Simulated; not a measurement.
# The crystal structure of ZrAs₂

ZrAs₂ (space group Pnma, No. 62), a = 6.759 Å, b = 3.667 Å and c = 9.008 Å. The picture shows the structure after relaxing cell and atoms with PBEsol.

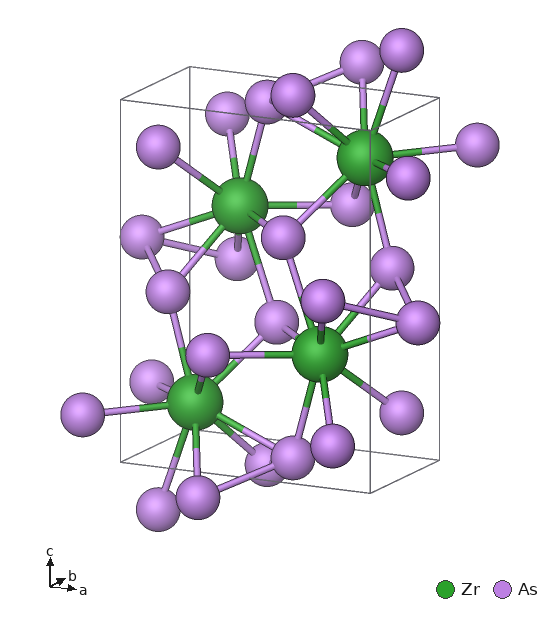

The frame is the conventional cell. Atoms beyond the cell are drawn where they complete the neighbours of those inside.

Around each Zr lie nine As, 2.76–2.95 Å away. Taken together, the bonds run through the whole crystal in three dimensions.

The conventional cell holds 4 formula units in 223.2 Å³, which makes a density of 7.17 g/cm³.

Cost of the run (cell relaxation, PBEsol, ZrAs2, 12 atoms, k-mesh 6×12×6, cutoff 420 eV): 25 s of wall time on 1 × NVIDIA GB200 (shared by up to 2 runs) with 16 threads of Arm Neoverse V2, shared host.
